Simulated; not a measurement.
## Single-point calculation of Ta2N

The run: single-point calculation of Ta2N (P-31m, 18 atoms in the cell). Method and program: DFT r2SCAN, scalar-relativistic, plane waves, PAW, no spin polarisation.

The structure derives from a Materials Project entry. It belongs to a series of runs on one base structure; here: the relaxed cell repeated 2 times. Figures and captions count atoms from 1; the log counts them from 0 in places.

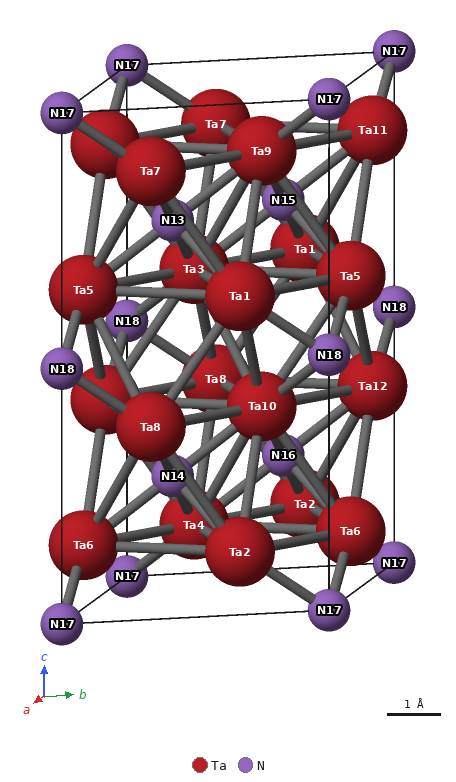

Figure 1. The input geometry (ball-and-stick view of the reduced cell, seen slightly off an axis; atoms are numbered from 1 in the order of the input). Near neighbours in the crystal (not all of them lie inside the picture): Ta has 3 N at 2.14 to 2.16 Å and 12 Ta at 3.00 to 3.06 Å; N has 6 Ta at 2.14 to 2.16 Å.

### The input
```yaml
crystal:
  lattice:
    - [-5.2909230927, 0.0, 0.0]
    - [-2.6454615464, -4.5820738078, 0.0]
    - [0.0, 0.0, 9.8606449216]
  atoms:
    - { symbol: Ta, position: [0.0, 0.333251701, 0.3766685975] }
    - { symbol: Ta, position: [0.0, 0.333251701, 0.8766685975] }
    - { symbol: Ta, position: [0.333251701, 0.666748299, 0.3766685975] }
    - { symbol: Ta, position: [0.333251701, 0.666748299, 0.8766685975] }
    - { symbol: Ta, position: [0.666748299, 0.0, 0.3766685975] }
    - { symbol: Ta, position: [0.666748299, 0.0, 0.8766685975] }
    - { symbol: Ta, position: [0.0, 0.666748299, 0.1233314025] }
    - { symbol: Ta, position: [0.0, 0.666748299, 0.6233314025] }
    - { symbol: Ta, position: [0.666748299, 0.333251701, 0.1233314025] }
    - { symbol: Ta, position: [0.666748299, 0.333251701, 0.6233314025] }
    - { symbol: Ta, position: [0.333251701, 1.0, 0.1233314025] }
    - { symbol: Ta, position: [0.333251701, 1.0, 0.6233314025] }
    - { symbol: "N", position: [0.6666666667, 0.6666666667, 0.25] }
    - { symbol: "N", position: [0.6666666667, 0.6666666667, 0.75] }
    - { symbol: "N", position: [0.3333333333, 0.3333333333, 0.25] }
    - { symbol: "N", position: [0.3333333333, 0.3333333333, 0.75] }
    - { symbol: "N", position: [1.0, 1.0, 0.0] }
    - { symbol: "N", position: [1.0, 1.0, 0.5] }
basis:
  ecutwfc: 500
kpoints:
  mp_grid: { grid: [9, 9, 4] }
hamiltonian:
  xc: r2scan
scf:
  occupations: { method: gaussian, width: 0.15 }
output:
  forces: true
  stress: true
  eigenvalues: true
```

Launch command:
```bash
dft run input.yaml --threads 2 --pin off --max-ram 5120MiB --backend cpu --events-out ev --progress --plain --runs-dir out
```

### The program's output
```
Engine: dft, x86_64-unknown-linux-gnu
Pseudopotentials: kind: paw
Pseudopotential: Ta, paw, valence charge 13, recommended cutoff 500 eV (meta_gga), Ta.paw
Pseudopotential: N, paw, valence charge 5, recommended cutoff 500 eV (meta_gga), N.paw
Functional definition: r2SCAN
  parameter k0 = 0.174
  parameter k1 = 0.065
  parameter a1 = 4.9479
  exchange = r2scan_x(k0 = k0, k1 = k1, a1 = a1)
  correlation = r2scan_c
Crystal: 18 atoms, lattice volume = 239.056 Å³
Basis set: ecut = 500 eV, 6119 PW (Γ), exchange–correlation on 160×160×288 points (64 copies of the dense FFT grid, shifted against one another)
Bands: 112, of which v1, the nominal top of the filled ones, is band 93 counted from 1 (92 counted from 0)
Symmetry: 24 space group operations
Space group: P-31m (ITA 162), of the structure as read, at distance tolerance 6.2e-5 Å
k-points: 43 of 324
Non-local potential: Ta, projectors of the file, l = 0: 3, l = 1: 2, l = 2: 2, l = 3: 1
Non-local potential: N, projectors of the file, l = 0: 2, l = 1: 2, l = 2: 1
PAW form: soft (Blöchl's): semilocal exchange-correlation on the pseudo side does not see the compensation charge
PAW frozen core: Ta, regenerated for the run's functional (the file was generated under x = pbe(κ = 0.804, μ = 0.2195149727645171), c = pbe(β = 0.06672455060314922))
PAW frozen core: N, regenerated for the run's functional (the file was generated under x = pbe(κ = 0.804, μ = 0.2195149727645171), c = pbe(β = 0.06672455060314922))
PAW one-centre angular grid: Ta, 590 points (default); XC on 160 Gauss nodes
PAW one-centre angular grid: N, 302 points (default); XC on 160 Gauss nodes
Initial density: superposition of atomic densities (neutral atoms: chi_scale 0, normalization atom), corrected by the library's trained network
Initial wavefunctions: pseudopotential atomic-orbital guess
Functional: x = r2scan, c = r2scan; τ floored in thin density (d = 2e-4 eV/Å³)
SCF iter   1: F=—  HF=-121658.828487 eV  |F-HF|=—  |Δ(HF+E_count)|=         —  Δρ=9.02e-3  dr2=1.24e-1  dr2_τ=9.68e-1  ethr=1.77e-3  ⟨swp⟩=7.0  Hψ=19579  notcnv=0
preconditioner: auto → Kerker (q_TF=auto, 2.617 Å⁻¹)  [metal: Δε(μ)=0.016 eV  Ē_g=8.439 eV  σ=0.150 eV  W_gap=0.06  n_scr=68 (ndim 8)  ℏωp=22.8 eV  f_vac=0.000  D(μ)=5.65/eV (n_scr^D=36)]
SCF iter   2: F=—  HF=-121659.341409 eV  |F-HF|=—  |Δ(HF+E_count)|=   5.13e-1  Δρ=6.67e-3  dr2=7.88e-2  dr2_τ=3.37e-3  ethr=6.68e-5  ⟨swp⟩=2.0  Hψ=9044  notcnv=0  defer=9
SCF iter   3: F=—  HF=-121659.362068 eV  |F-HF|=—  |Δ(HF+E_count)|=   2.07e-2  Δρ=4.10e-3  dr2=3.90e-2  dr2_τ=8.54e-3  ethr=4.23e-5  ⟨swp⟩=2.0  Hψ=6362  notcnv=0  defer=9
SCF iter   4: F=—  HF=-121659.356256 eV  |F-HF|=—  |Δ(HF+E_count)|=   5.81e-3  Δρ=2.13e-3  dr2=1.08e-2  dr2_τ=6.79e-4  ethr=2.10e-5  ⟨swp⟩=2.0  Hψ=5479  notcnv=0  defer=9
SCF iter   5: F=—  HF=-121659.354350 eV  |F-HF|=—  |Δ(HF+E_count)|=   1.91e-3  Δρ=3.46e-4  dr2=3.39e-4  dr2_τ=1.95e-5  ethr=5.82e-6  ⟨swp⟩=2.0  Hψ=6338  notcnv=0  defer=9
SCF iter   6: F=—  HF=-121659.354379 eV  |F-HF|=—  |Δ(HF+E_count)|=   2.86e-5  Δρ=4.92e-5  dr2=6.07e-6  dr2_τ=3.34e-7  ethr=1.82e-7  ⟨swp⟩=2.0  Hψ=6359  notcnv=0  defer=9
SCF iter   7: F=—  HF=-121659.354676 eV  |F-HF|=—  |Δ(HF+E_count)|=   2.97e-4  Δρ=1.43e-5  dr2=3.72e-7  dr2_τ=5.51e-8  ethr=3.26e-9  ⟨swp⟩=2.0  Hψ=6457  notcnv=0  defer=58
SCF iter   8: F=-121659.354676 eV  HF=-121659.354676 eV  |F-HF|=2.94e-8  |Δ(HF+E_count)|=   1.26e-7  Δρ=5.66e-6  dr2=6.96e-8  dr2_τ=1.26e-8  ethr=5.38e-11  ⟨swp⟩=12.7  Hψ=21190  notcnv=0
SCF 1 converged in 8 iterations: F = -121659.354676 eV  dr2 = 6.96e-8
  greatest PAW one-centre occupation: 0.998 electrons in one spin orbital (limit 2), on the Ta atom at site 11 (counted from 0), in its partial waves of l = 0
SCF converged after 8 iterations
Free energy (F): -121659.354676 eV
Harris-Foulkes:  -121659.354676 eV  (|F-HF|=2.94e-8)
Internal energy: -121659.292025 eV  (E = F + TS)
E sigma→0 (E₀):  -121659.323350 eV
Entropy (-TS):   -0.062651 eV (-3.481 meV/atom)
Fermi energy:    19.942135 eV
--- Per-component energies (eV) ---
  E_band       = -1165.569490
  E_kinetic    = 5214.966658
  E_local      = -7260.513471  (includes V_loc(G=0)·N_el)
  E_nonlocal   = 444.214857
  E_hartree    = 2513.399328
  E_xc         = -2822.205622
  E_vxc        = -3185.392654  (∫ρ·V_xc dr)
  E_paw        = -101852.113146  (= ΣΔE_a)
  E_vpaw       = -1568.225835  (= ΣTr[D̂ρ^β])
  E_aug_tail   = 0.001171  (compensation charges beyond the density's cutoff)
  E_vtau       = 162.584943  (kinetic-family band-sum trace: ∫τ·v_τ [+ j·A + Jᵃ·Aᵃ] dr)
  E_ewald      = -17887.789049
  E_core_change = -9.252751  (= ΣΔE_core)
  E_smearing   = -0.062651  (= −TS)
  E_closure    = 0.000000  (closes the sum)
  Σ components = -121659.354676   (vs F -121659.354676, Δ=0.00e0)
--- Forces (eV/Å), atoms counted from 1 ---
  atom   1  Ta     0.00565183     0.00978925    -0.00551245
  atom   2  Ta     0.00565183     0.00978925    -0.00551245
  atom   3  Ta     0.00565183    -0.00978925    -0.00551245
  atom   4  Ta     0.00565183    -0.00978925    -0.00551245
  atom   5  Ta    -0.01130365     0.00000000    -0.00551245
  atom   6  Ta    -0.01130365     0.00000000    -0.00551245
  atom   7  Ta    -0.00565183    -0.00978925     0.00551245
  atom   8  Ta    -0.00565183    -0.00978925     0.00551245
  atom   9  Ta    -0.00565183     0.00978925     0.00551245
  atom  10  Ta    -0.00565183     0.00978925     0.00551245
  atom  11  Ta     0.01130365    -0.00000000     0.00551245
  atom  12  Ta     0.01130365    -0.00000000     0.00551245
  atom  13  N     -0.00000000    -0.00000000     0.00000000
  atom  14  N     -0.00000000    -0.00000000     0.00000000
  atom  15  N      0.00000000     0.00000000     0.00000000
  atom  16  N      0.00000000     0.00000000     0.00000000
  atom  17  N      0.00000000    -0.00000000    -0.00000000
  atom  18  N     -0.00000000    -0.00000000    -0.00000000
  max |Σ_I F_I| component: 1.16e-17 eV/Å
--- Stress (GPa, compression-positive) ---
       -0.005988      -0.000000       0.000000
       -0.000000      -0.005988      -0.000000
       -0.000000      -0.000000       0.066071
  P = ⅓ Tr σ = 0.0180 GPa (0.180 kbar)
--- Band table (eV; the first three rows and the last of 43) ---
  k-point 0: bands = ["-50.4225", "-50.3851", "-50.3776", "-50.3399", "-50.3261", "-50.3261", "-50.3256", "-50.3256", "-50.3253", "-50.3253", "-50.3248", "-50.3248", "-17.0755", "-16.7755", "-16.7755", "-16.7014", "-16.6890", "-16.6493", "-16.5439", "-16.5185", "-16.5185", "-16.5141", "-16.5141", "-16.4873", "-16.4873", "-16.4793", "-16.4696", "-16.3566", "-16.3274", "-16.2372", "-16.2372", "-16.2117", "-16.2117", "-16.2114", "-16.1825", "-16.1650", "-16.1650", "-16.0345", "-16.0345", "-15.9541", "-15.9541", "-15.9106", "-15.9106", "-15.8451", "-15.8451", "-15.8225", "-15.8225", "-15.7940", "1.0368", "1.9424", "2.1517", "2.4285", "2.4682", "3.0285", "11.0041", "11.1206", "11.1206", "11.4201", "12.3426", "12.3812", "12.3812", "12.6415", "12.6415", "12.9267", "12.9267", "13.2808", "13.2987", "13.2987", "13.4220", "13.5051", "13.7336", "14.1612", "14.1612", "16.5583", "16.6970", "16.7455", "17.0690", "17.0690", "17.3070", "17.4692", "17.4692", "17.8127", "17.8127", "18.0041", "18.0449", "18.0449", "18.0621", "18.4416", "18.4416", "18.9840", "19.2048", "19.4020", "19.4020", "19.4864", "19.9113", "19.9113", "20.5932", "20.5932", "20.7553", "20.7553", "20.9119", "21.7430", "21.7430", "22.1035", "22.1035", "22.2127", "22.2127", "22.8744", "22.8744", "23.0545", "23.0693", "23.0693"]
  k-point 1: bands = ["-50.4194", "-50.3975", "-50.3651", "-50.3430", "-50.3260", "-50.3260", "-50.3257", "-50.3257", "-50.3252", "-50.3252", "-50.3249", "-50.3249", "-17.0436", "-16.8237", "-16.7541", "-16.7541", "-16.6762", "-16.6033", "-16.6033", "-16.5864", "-16.5407", "-16.5015", "-16.5015", "-16.4529", "-16.4357", "-16.4316", "-16.4316", "-16.3766", "-16.3412", "-16.3129", "-16.2756", "-16.2756", "-16.1845", "-16.1845", "-16.1448", "-16.1448", "-16.0602", "-16.0464", "-16.0464", "-15.9459", "-15.9459", "-15.9137", "-15.9137", "-15.8449", "-15.8449", "-15.8299", "-15.8298", "-15.8298", "1.1139", "1.6521", "2.4343", "2.4379", "2.4624", "2.9556", "11.0491", "11.2213", "11.2213", "11.3331", "11.9536", "11.9536", "12.4724", "12.9625", "12.9625", "13.0066", "13.0066", "13.1449", "13.3006", "13.3426", "13.3426", "13.4003", "14.0398", "14.0398", "14.2035", "15.7673", "16.6479", "17.1454", "17.1454", "17.1693", "17.4323", "17.4323", "17.5661", "17.8070", "17.8070", "17.9539", "17.9539", "18.0101", "18.1285", "18.5592", "18.5592", "19.0343", "19.0854", "19.1742", "19.1742", "19.4926", "20.1054", "20.1054", "20.5736", "20.5736", "20.9829", "20.9829", "21.1908", "21.6690", "21.6690", "21.7655", "21.7655", "22.2100", "22.2100", "22.6197", "22.6197", "22.6282", "23.1331", "23.5301"]
  k-point 2: bands = ["-50.4106", "-50.4106", "-50.3519", "-50.3519", "-50.3259", "-50.3259", "-50.3259", "-50.3259", "-50.3250", "-50.3250", "-50.3250", "-50.3250", "-16.9538", "-16.9538", "-16.6934", "-16.6934", "-16.6934", "-16.6934", "-16.6397", "-16.6397", "-16.4578", "-16.4578", "-16.4578", "-16.4578", "-16.4440", "-16.4440", "-16.3949", "-16.3949", "-16.3800", "-16.3800", "-16.2360", "-16.2360", "-16.2360", "-16.2360", "-16.0827", "-16.0827", "-16.0827", "-16.0827", "-15.9275", "-15.9275", "-15.9271", "-15.9271", "-15.9271", "-15.9271", "-15.8411", "-15.8411", "-15.8411", "-15.8411", "1.3322", "1.3322", "2.4484", "2.4484", "2.7477", "2.7477", "11.1731", "11.1731", "11.5117", "11.5117", "11.5117", "11.5117", "12.7688", "12.7688", "13.0437", "13.0437", "13.0437", "13.0437", "13.3496", "13.3496", "13.7061", "13.7061", "13.7061", "13.7061", "14.9103", "14.9103", "16.8861", "16.8861", "17.3110", "17.3110", "17.3110", "17.3110", "17.8345", "17.8345", "17.8345", "17.8345", "17.8846", "17.8846", "18.6302", "18.6302", "18.8306", "18.8306", "18.8306", "18.8306", "19.3265", "19.3265", "20.4114", "20.4114", "20.4114", "20.4114", "21.4455", "21.4455", "21.4455", "21.4455", "21.6734", "21.6734", "21.6734", "21.6734", "21.8643", "21.8643", "23.0976", "23.0976", "23.0976", "23.0976"]
  k-point 42: bands = ["-50.3665", "-50.3659", "-50.3659", "-50.3536", "-50.3536", "-50.3531", "-50.3353", "-50.3345", "-50.3345", "-50.3222", "-50.3222", "-50.3219", "-16.8933", "-16.8479", "-16.8479", "-16.8136", "-16.6554", "-16.6554", "-16.5704", "-16.5704", "-16.5175", "-16.5175", "-16.5023", "-16.5023", "-16.4918", "-16.4166", "-16.3522", "-16.2694", "-16.2694", "-16.2538", "-16.2038", "-16.1922", "-16.1922", "-16.1372", "-16.1177", "-16.1177", "-16.0787", "-16.0787", "-16.0656", "-15.9973", "-15.9973", "-15.9972", "-15.9841", "-15.9097", "-15.9097", "-15.8920", "-15.8143", "-15.8143", "2.1405", "2.1563", "2.1563", "2.1895", "2.2378", "2.2378", "11.1295", "11.1295", "11.4195", "11.4996", "12.2023", "12.2023", "12.5552", "12.5552", "12.8722", "12.8722", "13.0904", "13.1386", "13.1386", "13.1419", "13.5735", "13.7884", "13.9628", "13.9628", "15.4968", "15.7166", "15.7166", "16.2028", "16.3854", "16.3854", "16.5596", "16.7779", "16.7868", "16.7868", "17.3133", "17.3133", "17.8859", "17.9270", "18.0924", "18.0924", "18.4149", "18.4149", "18.8379", "18.8379", "20.5226", "20.9314", "20.9314", "20.9721", "21.1458", "21.6325", "21.6341", "21.6341", "21.6836", "21.6836", "22.6367", "22.6367", "22.6414", "22.7366", "22.7366", "22.9663", "23.0626", "23.0626", "23.1283", "23.4737"]
```

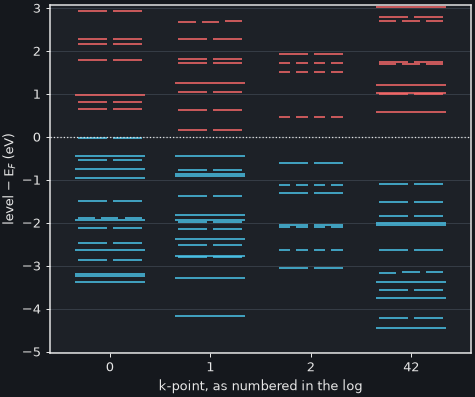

Figure 2. Kohn–Sham levels near the Fermi level (dotted) at the few k-points that the log prints; levels within 0.02 eV of each other stand side by side. The system is metallic on the full mesh.

### Results in brief

| quantity | value |
| --- | --- |
| outcome | converged |
| space group (tolerance 0.01 Å) | P-31m (162) |
| electrons treated | 186 |
| free energy | −121659.3547 eV |
| Fermi energy | 19.942 eV |
| gap on the k-point mesh | none (metallic) |
| pressure | 0.02 GPa |
| largest force (length of the vector) | 0.013 eV/Å |
| hardware | 2 threads of Intel Xeon @ 2.50GHz (Skylake/Cascade Lake), 189 GiB of memory available, shared host |
| wall time | 99 s (CPU time 3.2 min) |
| peak memory | 1.7 GiB |

Spin–orbit coupling is left out, which matters for Ta.
